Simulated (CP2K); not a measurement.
**GaGe: 6 runs along one coordinate**

System: GaGe (F-43m, 2 atoms in the cell).
Method: Kohn-Sham DFT of a periodic cell, PBE, GTH-PBE with UZH-TZVP basis, no spin polarisation (CP2K 2026.2).

The 6 runs differ only in the geometry, by an even scaling of the cell at fixed fractional positions. The structure derives from a Materials Project entry.

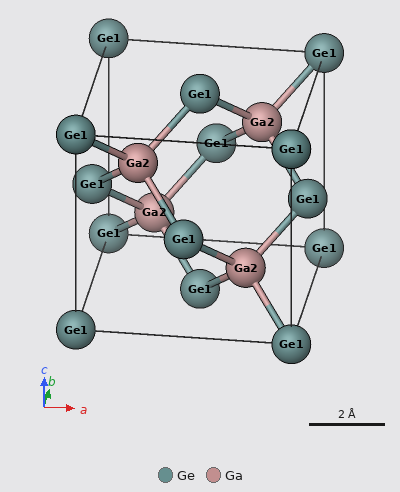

Figure 1. The structure of run 4 (ball-and-stick view of the cell 4 times as large as that of the calculation, set on its symmetry axes, seen at an oblique angle; atoms are numbered from 1 in the order of the input).

**Input of run 4**
```
&GLOBAL
  PROJECT gage_eos
  RUN_TYPE ENERGY_FORCE
  PRINT_LEVEL LOW
&END GLOBAL
&FORCE_EVAL
  METHOD QS
  STRESS_TENSOR ANALYTICAL
  &DFT
    BASIS_SET_FILE_NAME BASIS_MOLOPT_UZH
    POTENTIAL_FILE_NAME POTENTIAL_UZH
    WFN_RESTART_FILE_NAME previous-RESTART.kp
    &MGRID
      CUTOFF 450
      REL_CUTOFF 60
      NGRIDS 5
    &END MGRID
    &QS
      METHOD GPW
      EPS_DEFAULT 1.0E-10
    &END QS
    &KPOINTS
      SCHEME MONKHORST-PACK 8 8 8
      GAMMA_CENTERED T
      SYMMETRY T
      SYMMETRY_BACKEND SPGLIB
    &END KPOINTS
    &SCF
      SCF_GUESS RESTART
      EPS_SCF 1.0E-6
      MAX_SCF 100
      ADDED_MOS 10
      CHOLESKY OFF
      EPS_EIGVAL 1.0E-7
      &DIAGONALIZATION ON
        ALGORITHM STANDARD
      &END DIAGONALIZATION
      &MIXING ON
        METHOD BROYDEN_MIXING
        ALPHA 0.4
        BETA 1.5
        NBUFFER 8
      &END MIXING
      &SMEAR ON
        METHOD FERMI_DIRAC
        ELECTRONIC_TEMPERATURE [K] 580.226
      &END SMEAR
    &END SCF
    &XC
      &XC_FUNCTIONAL PBE
      &END XC_FUNCTIONAL
    &END XC
    &PRINT
      &KPOINTS ON
      &END KPOINTS
      &MULLIKEN ON
      &END MULLIKEN
      &MO ON
        ENERGIES T
        OCCUPATION_NUMBERS T
        &EACH
          QS_SCF 0
        &END EACH
        ADD_LAST NUMERIC
      &END MO
    &END PRINT
  &END DFT
  &SUBSYS
    &CELL
      A 4.1253112779 0.0000000000 0.0000000000
      B 2.0626556390 3.5726243653 0.0000000000
      C 2.0626556390 1.1908747884 3.3683025537
      PERIODIC XYZ
    &END CELL
    &COORD
      SCALED
      Ge  0.0000000000 0.0000000000 0.0000000000
      Ga  0.2500000000 0.2500000000 0.2500000000
    &END COORD
    &KIND Ge
      BASIS_SET TZVP-MOLOPT-PBE-GTH-q4
      POTENTIAL GTH-PBE-q4
    &END KIND
    &KIND Ga
      BASIS_SET TZVP-MOLOPT-PBE-GTH-q13
      POTENTIAL GTH-PBE-q13
    &END KIND
    &PRINT
      &ATOMIC_COORDINATES ON
      &END ATOMIC_COORDINATES
      &CELL ON
      &END CELL
    &END PRINT
  &END SUBSYS
  &PRINT
    &FORCES ON
    &END FORCES
    &STRESS_TENSOR ON
    &END STRESS_TENSOR
  &END PRINT
&END FORCE_EVAL
```

Command:
```bash
OMP_NUM_THREADS=1 cp2k.psmp -i gage_eos.inp -o gage_eos.out
```

Run 2 differs from it as follows:
```diff
-      A 4.1253112779 0.0000000000 0.0000000000
-      B 2.0626556390 3.5726243653 0.0000000000
-      C 2.0626556390 1.1908747884 3.3683025537
+      A 4.0427828172 0.0000000000 0.0000000000
+      B 2.0213914086 3.5011526217 0.0000000000
+      C 2.0213914086 1.1670508739 3.3009183477
```

**Results, with one run withheld**

```csv
run,volume per atom (Å³),"free energy per atom, from the lowest run given (meV)",pressure (GPa)
1,22.875,23.78,4.41
2,23.361,?,?
3,23.848,4.98,1.87
4,24.821,0.00,−0.15
5,25.308,1.76,−0.99
6,25.795,5.94,−1.74
```

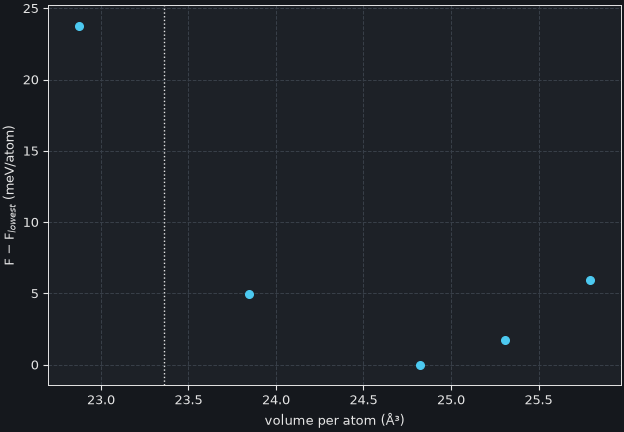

Figure 2. Free energy per atom of the runs given; the dotted line marks run 2.

What should run 2 give?

A cubic polynomial in V^(−2/3) (the Birch–Murnaghan form), fitted to the 5 runs given, misses them by under 0.01 meV per atom. With x = V^(−2/3) − 0.11857 Å⁻², it reads F = 0.32987 + 926.63 x + 5.8647e+05 x² + 2.4735e+06 x³ (meV per atom). At run 2 it gives 12.45 meV per atom, and the run itself gives 12.45. The slope of the fit gives a pressure −dF/dV of 3.07 GPa there, and the run prints 3.07 GPa. The fit has its minimum at 24.741 Å³ per atom, where V d²F/dV² gives 46.4 GPa: the bulk modulus at this level, since symmetry fixes the shape and the positions.

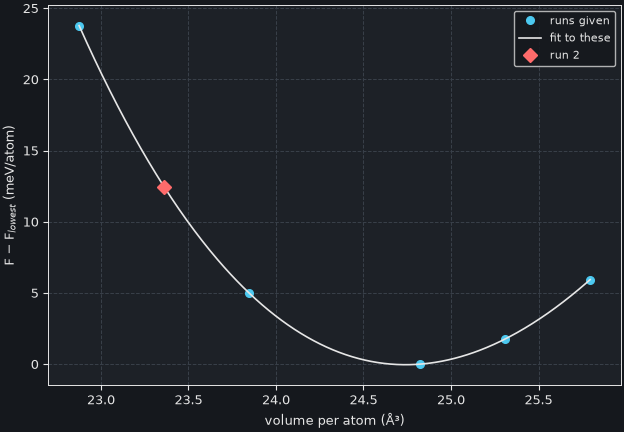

Figure 3. The fit and the withheld run.

**Some lines of the output (run 2)**
```
[...]
 CELL| Volume [angstrom^3]:                                            46.722518
 CELL_REF| Volume [angstrom^3]:                                        46.722518
                        Smear method:                                FERMI_DIRAC
  Step     Update method      Time    Convergence         Total energy    Change
  Fermi energy:                                                 0.11897272874487
  Total energy:                                               -78.51539189240776
  Total energy (extrapolated to T->0):                        -78.51523830776625
 MO| E(Fermi):            0.118973 a.u.          3.237413 eV
```

Timing: 6 timed runs behind this (PBE single point; inputs of 2 atoms) took 33 to 36 s of wall time each (median 35 s), on one thread of Arm Neoverse V1. The hosts were shared with other jobs.
